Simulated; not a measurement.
# Charge state +1 of V_C-Sb_C in C (Fd-3m)

Aim: the structure, spin and electronic states of V_C-Sb_C in C (Fd-3m) with charge +1. The model is a cell of 128 host atoms with 1 site emptied and Sb put on another atom's site.

Program: an electronic-structure code. Level of theory: plane-wave PAW DFT, PBEsol; relaxation and single points of a defect supercell at fixed charge in a uniform background. Results are calculated unless marked as measured.

### Step 1. Starting point

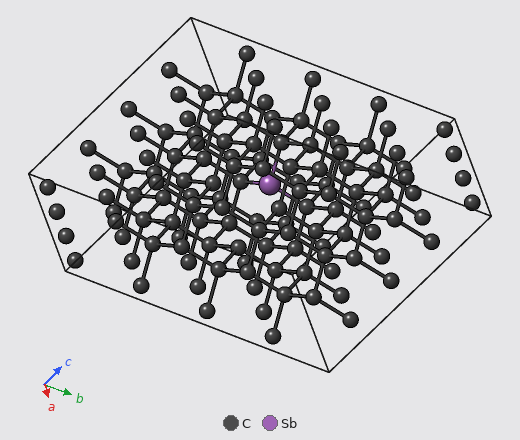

Start, viewed from a free direction; carbon dark grey, antimony purple. Bonds to atoms that aren't drawn are left out.

The cell holds 127 atoms: 126 C and 1 Sb. Cell: a = 10.052 Å, b = 10.052 Å, c = 10.052 Å, α = 60.0°, β = 60.0°, γ = 60.0°. It derives from C (space group Fd-3m). Nearest the centre at fractional (0.406, 0.531, 0.531): Sb54 at 0.77 Å, C53 at 1.94 Å, C55 at 1.94 Å, C85 at 1.94 Å, C84 at 1.94 Å, C78 at 1.94 Å, C61 at 1.94 Å, C56 at 2.63 Å. The cell carries charge +1.

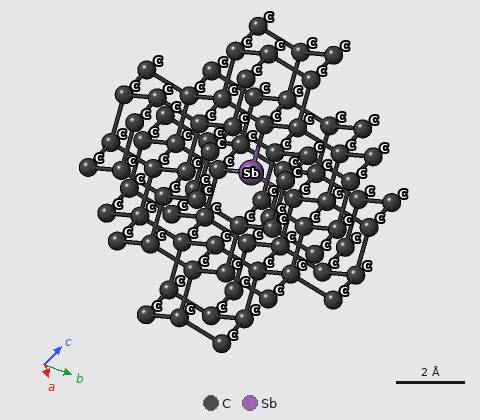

The atoms within 5 Å of the centre.

The host's dielectric constants go in as inputs: 5.87 for the electrons alone, 5.87 with the ions, from a response run on this crystal (DFPT, PBEsol) at that run's own cell.

The cell's shortest repeat is 10.1 Å.

### Step 2. Relaxation, PBEsol

Random displacements of about 0.05 Å break the site symmetry at the start, so that the relaxation can reach a distorted minimum if there is one. Forces are taken at one point at (¼, ¼, ¼). The cell holds 1 electron fewer than the neutral one, with a uniform background that keeps it neutral on the whole.

A first try with fixed occupations did not converge (80 cycles in all, 55 s). This run has a Fermi–Dirac width of 0.01 eV.

qp1.relax_smeared/input.yaml

```yaml
crystal:
  lattice:
    - [0.0, 1.77688093, 1.77688093]
    - [1.77688093, 0.0, 1.77688093]
    - [1.77688093, 1.77688093, 0.0]
  atoms:
    - { symbol: C, position: [0.0, 0.0, 0.0] }
    - { symbol: C, position: [0.25, 0.25, 0.25] }
  supercell: [4, 4, 4]
  defects: [{ vacancy: 84 }, { substitution: { at: 53, symbol: Sb } }]
total_charge: 1
basis:
  ecutwfc: 420
  xc_grid: 2
hamiltonian:
  xc: pbesol
  pseudopotentials: { kind: paw, paw: { folder: soft_1 }, xc_functional: pbe }
kpoints:
  mp_grid: { grid: [1, 1, 1], shift: [0.25, 0.25, 0.25] }
scf:
  occupations: { method: fermi_dirac, width: 0.01 }
  max_iter: 80
output:
  forces: true
  charged_corrections:
    epsilon: 5.87
    static_epsilon: 5.87
    defect_position: [0.40625, 0.53125, 0.53125]
relax:
  f_tol: 0.02
  max_steps: 80
  random_displacement: { amplitude: 0.05, seed: 4448 }
checkpoint:
  write: "../qp1.relax_smeared.run"
  compress: false
  write_wavefunctions: true
  write_every: 100000
```

The run is started by

```
> dft run input.yaml --threads 4 --pin off --max-ram 15073MiB --backend cpu --events-out ev --progress --plain --runs-dir out
```

Numbers of over 12 decimals in the logs are rounded to 6 here.

Log:

```text
[... repeated set-up lines and file paths are left out, and long positions are rounded to six places ...]
Engine: dft, aarch64-unknown-linux-gnu
Pseudopotentials: kind: paw
Pseudopotential: C, paw, valence charge 4, recommended cutoff 420 eV (normal), soft_1/C.paw
Pseudopotential: Sb, paw, valence charge 15, recommended cutoff 420 eV (normal), soft_1/Sb.paw
Functional definition: PBEsol
  exchange = pbesol_x
  correlation = pbesol_c
Crystal: 127 atoms, lattice volume = 718.100 Å³
Basis set: ecut = 420 eV, 14163 PW (Γ), exchange–correlation on 144×144×144 points (8 copies of the dense FFT grid, shifted against one another)
Bands: 386, of which v1, the nominal top of the filled ones, is band 259 counted from 1 (258 counted from 0)
Symmetry: 1 space group operations
k-points: 1
Non-local potential: C, projectors of the file, l = 0: 2, l = 1: 2, l = 2: 1
Non-local potential: Sb, projectors of the file, l = 0: 2, l = 1: 2, l = 2: 2, l = 3: 1
PAW form: soft (Blöchl's): semilocal exchange-correlation on the pseudo side does not see the compensation charge
PAW frozen core: C, regenerated for the run's functional, and the local potential with it (the file was generated under x = pbe(κ = 0.804, μ = 0.219515), c = pbe(β = 0.066725))
PAW frozen core: Sb, regenerated for the run's functional, and the local potential with it (the file was generated under x = pbe(κ = 0.804, μ = 0.219515), c = pbe(β = 0.066725))
PAW one-centre angular grid: C, 110 points (default); XC on 64 Gauss nodes
PAW one-centre angular grid: Sb, 590 points (default); XC on 64 Gauss nodes
Initial density: superposition of atomic densities (chi_scale 0.1, normalization cell, long waves kept (reshape's long-wave potential 0.25 eV rms))
Initial wavefunctions: pseudopotential atomic-orbital guess
Functional: x = pbesol(κ = 0.804, μ = 0.123457), c = pbesol(β = 0.046)
SCF iter   1: F=—  HF=-37505.283284 eV  |F-HF|=—  |Δ(HF+E_count)|=         —  Δρ=1.45e-1  dr2=1.11e2  ethr=3.10e-3  ⟨swp⟩=6.0  Hψ=1549  notcnv=0  defer=117
preconditioner: auto → Resta (q_TF=auto, 2.584 Å⁻¹)  ε∞=4.4  [insulator: Δε(μ)=0.238 eV  Ē_g=17.055 eV  σ=0.010 eV  W_gap=1.00  n_scr=180 (ndim 8)  ℏωp=31.2 eV  f_vac=0.000  D(μ)=0.00/eV (n_scr^D=0)  ε∞_Penn≈4.4]
SCF iter   2: F=—  HF=-37476.547795 eV  |F-HF|=—  |Δ(HF+E_count)|=    2.87e1  Δρ=8.07e-2  dr2=3.74e1  ethr=3.10e-3  ⟨swp⟩=3.0  Hψ=713  notcnv=0  defer=119
SCF iter   3: F=—  HF=-37466.793406 eV  |F-HF|=—  |Δ(HF+E_count)|=    9.75e0  Δρ=3.82e-2  dr2=1.30e1  ethr=3.10e-3  ⟨swp⟩=5.0  Hψ=550  notcnv=0  defer=119
SCF iter   4: F=—  HF=-37464.662193 eV  |F-HF|=—  |Δ(HF+E_count)|=    2.13e0  Δρ=2.21e-2  dr2=5.01e0  ethr=2.51e-3  ⟨swp⟩=3.0  Hψ=449  notcnv=0  defer=119
SCF iter   5: F=—  HF=-37463.722959 eV  |F-HF|=—  |Δ(HF+E_count)|=   9.39e-1  Δρ=1.59e-2  dr2=2.70e0  ethr=9.67e-4  ⟨swp⟩=3.0  Hψ=385  notcnv=0  defer=119
SCF iter   6: F=—  HF=-37463.745837 eV  |F-HF|=—  |Δ(HF+E_count)|=   2.29e-2  Δρ=9.63e-3  dr2=1.12e0  ethr=5.21e-4  ⟨swp⟩=2.0  Hψ=447  notcnv=0  defer=119
SCF iter   7: F=—  HF=-37463.739573 eV  |F-HF|=—  |Δ(HF+E_count)|=   6.26e-3  Δρ=9.42e-3  dr2=1.07e0  ethr=2.15e-4  ⟨swp⟩=1.0  Hψ=267  notcnv=0  defer=119
SCF iter   8: F=—  HF=-37463.678043 eV  |F-HF|=—  |Δ(HF+E_count)|=   6.15e-2  Δρ=5.50e-3  dr2=3.62e-1  ethr=2.07e-4  ⟨swp⟩=2.0  Hψ=270  notcnv=0  defer=119
SCF iter   9: F=—  HF=-37463.681939 eV  |F-HF|=—  |Δ(HF+E_count)|=   3.90e-3  Δρ=8.70e-3  dr2=8.82e-1  ethr=6.99e-5  ⟨swp⟩=3.0  Hψ=277  notcnv=0  defer=119  recentre
SCF iter  10: F=—  HF=-37463.671331 eV  |F-HF|=—  |Δ(HF+E_count)|=   1.06e-2  Δρ=1.86e-3  dr2=4.25e-2  ethr=6.99e-5  ⟨swp⟩=2.0  Hψ=268  notcnv=0  defer=119
SCF iter  11: F=—  HF=-37463.670272 eV  |F-HF|=—  |Δ(HF+E_count)|=   1.06e-3  Δρ=4.30e-4  dr2=2.23e-3  ethr=8.20e-6  ⟨swp⟩=2.0  Hψ=378  notcnv=0  defer=119
SCF iter  12: F=—  HF=-37463.669826 eV  |F-HF|=—  |Δ(HF+E_count)|=   4.47e-4  Δρ=1.40e-3  dr2=2.28e-2  ethr=4.31e-7  ⟨swp⟩=2.0  Hψ=510  notcnv=0  defer=119
SCF iter  13: F=—  HF=-37463.669543 eV  |F-HF|=—  |Δ(HF+E_count)|=   2.82e-4  Δρ=2.35e-4  dr2=6.54e-4  ethr=4.31e-7  ⟨swp⟩=2.0  Hψ=268  notcnv=0  defer=119
SCF iter  14: F=—  HF=-37463.669535 eV  |F-HF|=—  |Δ(HF+E_count)|=   8.67e-6  Δρ=4.58e-5  dr2=2.64e-5  ethr=1.26e-7  ⟨swp⟩=1.0  Hψ=267  notcnv=0  defer=119
SCF iter  15: F=—  HF=-37463.669535 eV  |F-HF|=—  |Δ(HF+E_count)|=   4.16e-7  Δρ=7.72e-5  dr2=6.95e-5  ethr=1.93e-9  ⟨swp⟩=4.0  Hψ=808  notcnv=0
SCF iter  16: F=—  HF=-37463.669534 eV  |F-HF|=—  |Δ(HF+E_count)|=   8.56e-7  Δρ=2.97e-5  dr2=1.02e-5  ethr=5.09e-9  ⟨swp⟩=1.0  Hψ=267  notcnv=0  defer=119
SCF iter  17: F=-37463.669534 eV  HF=-37463.669534 eV  |F-HF|=9.69e-9  |Δ(HF+E_count)|=   1.38e-7  Δρ=1.37e-6  dr2=1.46e-8  ethr=1.93e-9  ⟨swp⟩=2.0  Hψ=650  notcnv=0
SCF 1 converged in 17 iterations: F = -37463.669534 eV  dr2 = 1.46e-8
  greatest PAW one-centre occupation: 0.999 electrons in one spin orbital (limit 2), on the Sb atom at site 53 (counted from 0), in its partial waves of l = 2
relax step   1: F+E_penalty+E_count = -37463.66953408 eV  Δ(F+E_penalty+E_count) = +0.000e0 eV  max|allowed force component| = 2.053e1 eV/Å  Δτ_max = 0.0000 Å  (17 SCF iters, dr2 threshold 1.00e-5 eV, accepted)
[... the SCF cycles and remarks between the steps are left out from here to the last step ...]
relax step   2: F+E_penalty+E_count = -37482.68407428 eV  Δ(F+E_penalty+E_count) = -1.901e1 eV  max|allowed force component| = 8.642e0 eV/Å  Δτ_max = 0.1961 Å  (10 SCF iters, dr2 threshold 1.00e-4 eV, accepted)
relax step   3: F+E_penalty+E_count = -37486.93205901 eV  Δ(F+E_penalty+E_count) = -4.248e0 eV  max|allowed force component| = 4.879e0 eV/Å  Δτ_max = 0.1948 Å  (9 SCF iters, dr2 threshold 1.00e-4 eV, accepted)
relax step   4: F+E_penalty+E_count = -37488.42093688 eV  Δ(F+E_penalty+E_count) = -1.489e0 eV  max|allowed force component| = 1.647e0 eV/Å  Δτ_max = 0.1996 Å  (6 SCF iters, dr2 threshold 1.00e-4 eV, accepted)
relax step   5: F+E_penalty+E_count = -37488.18285774 eV  Δ(F+E_penalty+E_count) = +2.381e-1 eV  max|allowed force component| = 2.703e0 eV/Å  Δτ_max = 0.2000 Å  (6 SCF iters, dr2 threshold 1.00e-4 eV, rejected (line search))
relax step   6: F+E_penalty+E_count = -37488.69790282 eV  Δ(F+E_penalty+E_count) = -2.770e-1 eV  max|allowed force component| = 7.086e-1 eV/Å  Δτ_max = 0.0994 Å  (7 SCF iters, accepted)
relax step   7: F+E_penalty+E_count = -37488.76199637 eV  Δ(F+E_penalty+E_count) = -6.409e-2 eV  max|allowed force component| = 6.958e-2 eV/Å  Δτ_max = 0.0708 Å  (6 SCF iters, dr2 threshold 5.72e-5 eV, accepted)
relax step   8: F+E_penalty+E_count = -37488.76285577 eV  Δ(F+E_penalty+E_count) = -8.594e-4 eV  max|allowed force component| = 2.078e-2 eV/Å  Δτ_max = 0.0032 Å  (6 SCF iters, accepted)
SCF iter   1: F=—  HF=-37488.763613 eV  |F-HF|=—  |Δ(HF+E_count)|=         —  Δρ=7.05e-5  dr2=2.85e-5  ethr=5.53e-8  ⟨swp⟩=5.0  Hψ=897  notcnv=0  defer=116
SCF iter   2: F=—  HF=-37488.762921 eV  |F-HF|=—  |Δ(HF+E_count)|=   6.92e-4  Δρ=3.43e-5  dr2=6.32e-6  ethr=5.51e-9  ⟨swp⟩=2.0  Hψ=703  notcnv=0  defer=116
iter 3 did not close the SCF: its close was put off for the readings that it lacked (scf_convergence_deferred on its scf_iter line)
SCF iter   3: F=-37488.762919 eV  HF=-37488.762919 eV  |F-HF|=3.74e-8  |Δ(HF+E_count)|=   1.70e-6  Δρ=3.54e-6  dr2=8.09e-8  ethr=1.22e-9  ⟨swp⟩=2.0  Hψ=529  notcnv=0  defer=116
iter 4 did not close the SCF: its close was put off for the readings that it lacked (scf_convergence_deferred on its scf_iter line)
SCF iter   4: F=-37488.762919 eV  HF=-37488.762919 eV  |F-HF|=1.11e-9  |Δ(HF+E_count)|=   1.24e-8  Δρ=5.41e-7  dr2=2.37e-9  ethr=1.56e-11  ⟨swp⟩=2.0  Hψ=530  notcnv=0  defer=116
iter 5 did not close the SCF: its close was put off for the readings that it lacked (scf_convergence_deferred on its scf_iter line)
SCF iter   5: F=-37488.762919 eV  HF=-37488.762919 eV  |F-HF|=3.27e-10  |Δ(HF+E_count)|=  6.55e-11  Δρ=2.01e-7  dr2=4.24e-10  ethr=1.00e-12  ⟨swp⟩=2.0  Hψ=529  notcnv=0  defer=116
SCF iter   6: F=-37488.762919 eV  HF=-37488.762919 eV  |F-HF|=2.91e-11  |Δ(HF+E_count)|=  4.37e-11  Δρ=8.11e-8  dr2=3.59e-11  ethr=1.00e-12  ⟨swp⟩=2.0  Hψ=665  notcnv=0
SCF 9 converged in 6 iterations: F = -37488.762919 eV  dr2 = 3.59e-11
relax step   9: F+E_penalty+E_count = -37488.76291912 eV  Δ(F+E_penalty+E_count) = -6.335e-5 eV  max|allowed force component| = 4.107e-3 eV/Å  Δτ_max = 0.0009 Å  (6 SCF iters, accepted)
NSCF: frozen V_eff on 1 k-points
the band table was solved once a step of the walk had ended and its energy, with any forces and stress, was formed, with the checks that follow a solve (1645 applications of the Hamiltonian). They found nothing against the state; [...]
SCF converged after 6 iterations
Free energy (F): -37488.762919 eV
Harris-Foulkes:  -37488.762919 eV  (|F-HF|=2.91e-11)
Internal energy: -37488.762849 eV  (E = F + TS)
E sigma→0 (E₀):  -37488.762884 eV
Entropy (-TS):   -0.000070 eV (-0.001 meV/atom)
Fermi energy:    14.545655 eV
--- Per-component energies (eV) ---
  E_band       = 2255.620306
  E_kinetic    = 11530.742642
  E_local      = -8124.612893  (includes V_loc(G=0)·N_el)
  E_nonlocal   = 3293.415774
  E_hartree    = 2203.352004
  E_xc         = -6076.938926
  E_vxc        = -7498.174505  (∫ρ·V_xc dr)
  E_paw        = -16581.762870  (= ΣΔE_a)
  E_vpaw       = -1352.457397  (= ΣTr[D̂ρ^β])
  E_aug_tail   = 0.002709  (compensation charges beyond the density's cutoff)
  E_ewald      = -23735.951806
  E_core_change = 2.990516  (= ΣΔE_core)
  E_smearing   = -0.000070  (= −TS)
  E_closure    = -0.000000  (closes the sum)
  E_deformation_potential = 22.098955  (in the stress; not in F)
  Σ components = -37488.762919   (vs F -37488.762919, Δ=0.00e0)
--- Forces (eV/Å), atoms counted from 1 ---
  atom   1  C     -0.00049847    -0.00004891     0.00014641
  atom   2  C      0.00022457    -0.00031972    -0.00028403
  [... 50 atoms left out ...]
  atom  53  C      0.00184484    -0.00142467    -0.00162595
  atom  54  Sb     0.00229437     0.00318479     0.00410657
  atom  55  C      0.00018200    -0.00051372     0.00138199
  [... 5 atoms left out ...]
  atom  61  C      0.00045508     0.00073198    -0.00010318
  [... 16 atoms left out ...]
  atom  78  C      0.00347930     0.00094297     0.00088476
  [... 5 atoms left out ...]
  atom  84  C      0.00357339     0.00120725     0.00053495
  atom  85  C      0.00012727     0.00140050     0.00166424
  atom  86  C     -0.00212920    -0.00105803    -0.00090661
  [... 3 atoms left out ...]
  atom  90  C     -0.00156959    -0.00113553     0.00172390
  [... 1 atom left out ...]
  atom  92  C     -0.00264418    -0.00150390    -0.00170173
  [... 35 atoms left out ...]
  max |Σ_I F_I| component: 1.26e-6 eV/Å
--- Charged-cell corrections in eV (Makov–Payne, q = +1.000 e, ε = 5.870) ---
  F (periodic)     = -37488.762919  (uncorrected; the corrections below are reported, never added to it)
  E_corr1          = +0.395605  (monopole, q²α_M/2εL)
  F Makov-Payne    = -37488.367314  (F + E_corr1; no measured alignment; for a localised charge, not one spread in a band: unchecked)
  no potential alignment in this run, which stands beside a crystal: run the host's input off dft write-host-input, and read the two finished runs by dft place-levels (neither reads a slab, a wire or a sheet, whose cell leaves a vacuum)
--- Band table (eV) ---
  k-point 0: bands = ["-15.3985", "-15.3125", "-15.1640", "-15.1608", [... 378 left out ...] "24.6120", "24.6140", "24.7166", "24.7235"]
--- Relaxed structure (9 steps of the walk, 8 accepted, 0 SCFs on fresh bases) ---
  F+E_penalty+E_count = -37488.76291912 eV   max|allowed force component| = 4.107e-3 eV/Å
  atoms:
    - { symbol: C, position: [-0.000244, -0.000590, 0.000997] }
    - { symbol: C, position: [0.062490, 0.061769, 0.063357] }
    [... 50 atoms left out ...]
    - { symbol: C, position: [0.250142, 0.489725, 0.491312] }
    - { symbol: Sb, position: [0.406113, 0.530636, 0.532227] }
    - { symbol: C, position: [0.247718, 0.490866, 0.773419] }
    [... 5 atoms left out ...]
    - { symbol: C, position: [0.247721, 0.771828, 0.492456] }
    [... 16 atoms left out ...]
    - { symbol: C, position: [0.564549, 0.289443, 0.571979] }
    [... 5 atoms left out ...]
    - { symbol: C, position: [0.564550, 0.570393, 0.291029] }
    - { symbol: C, position: [0.562117, 0.571545, 0.573131] }
    - { symbol: C, position: [0.500634, 0.501215, 0.756674] }
    [... 3 atoms left out ...]
    - { symbol: C, position: [0.499568, 0.754736, 0.245566] }
    [... 1 atom left out ...]
    - { symbol: C, position: [0.500636, 0.755089, 0.502803] }
    [... 35 atoms left out ...]
```

It took 2.5 min on 4 threads of Arm Neoverse V2, shared host; peak memory 1.9 GiB; 9.3 min of CPU time.

Step by step:

| step | energy less that of the first step (eV) | largest force component (eV/Å) |
| --- | --- | --- |
| 1 | 0.0000 | 20.5317 |
| 2 | -19.0145 | 8.6422 |
| 3 | -23.2625 | 4.8791 |
| 4 | -24.7514 | 1.6473 |
| 5 | -24.5133 | 2.7028 |
| 6 | -25.0284 | 0.7086 |
| 7 | -25.0925 | 0.0696 |
| 8 | -25.0933 | 0.0208 |
| 9 | -25.0934 | 0.0041 |

Relaxation step 5 was tried and not accepted.

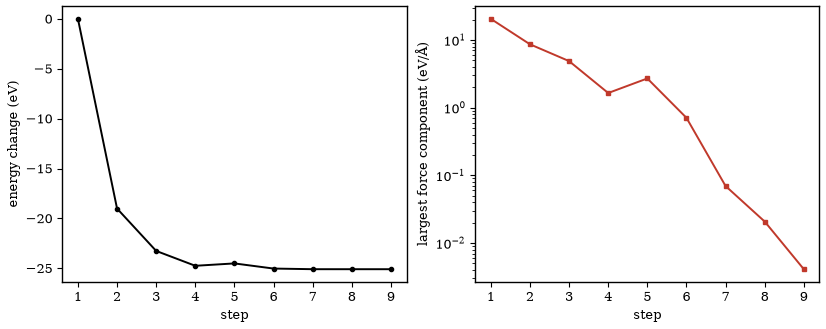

Energy and largest force along the relaxation.

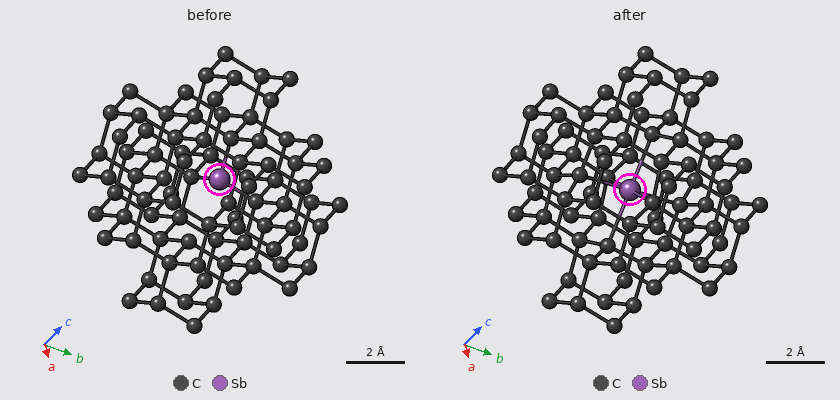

Before and after: the atoms that start within 5 Å of the centre. Sb54, which moves most, is ringed if it is among them.

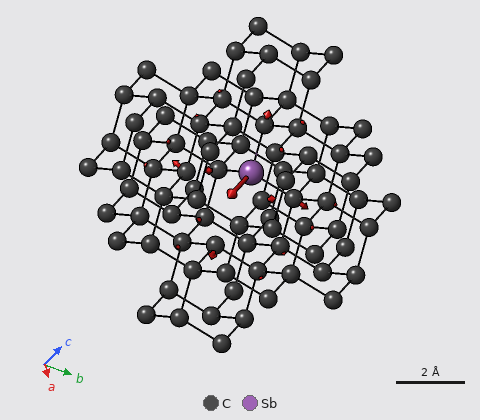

Displacements in the relaxation from the typed sites near the centre, exaggerated, the mean shift taken out; the longest in the cell stands for 0.76 Å.

The atoms that moved most (Å, from the sites as typed, ahead of the random displacement, the mean shift of all atoms taken out):

| atom | dx | dy | dz | length |
| --- | --- | --- | --- | --- |
| Sb54 | -0.441 | 0.441 | 0.441 | 0.763 |
| C55 | 0.102 | 0.141 | -0.079 | 0.191 |
| C61 | 0.102 | -0.079 | 0.141 | 0.191 |
| C84 | -0.096 | -0.148 | 0.072 | 0.190 |
| C78 | -0.096 | 0.072 | -0.148 | 0.190 |
| C85 | 0.141 | 0.063 | 0.063 | 0.167 |
| C53 | -0.134 | -0.070 | -0.070 | 0.167 |
| C46 | -0.050 | -0.022 | -0.049 | 0.074 |

The largest force component ends at 0.0041 eV/Å, within the tolerance of 0.02 eV/Å. The energy fell by 25.09 eV, counted from the randomly displaced start.

Neighbours of the ideal centre at the end:

| atom | distance (Å) |
| --- | --- |
| Sb54 | 0.008 |
| C53 | 2.062 |
| C85 | 2.064 |
| C84 | 2.086 |
| C61 | 2.089 |
| C78 | 2.097 |
| C55 | 2.100 |
| C90 | 2.671 |
| C60 | 2.672 |
| C83 | 2.686 |
| C79 | 2.686 |
| C48 | 2.687 |
| C62 | 2.691 |
| C52 | 2.692 |
| C77 | 2.694 |
| C92 | 2.695 |

[end of part 1 of 2]

[Logs are printed without paths, hosts, clocks, repeated set-up lines and the standing remarks that a program may print on its own settings, such as how far it seeks lower states.]

[Hosts, paths, dates, database ids (printed as entryN), source tags and the programs' standing remarks are cut or masked in the printed files.]

[A defect's name tells the site on which it was built; relaxed atoms can leave that site.]

[For some hosts the program warned that the k-mesh of the response run may be too coarse for force constants and the static dielectric constant; such warnings are not shown here.]
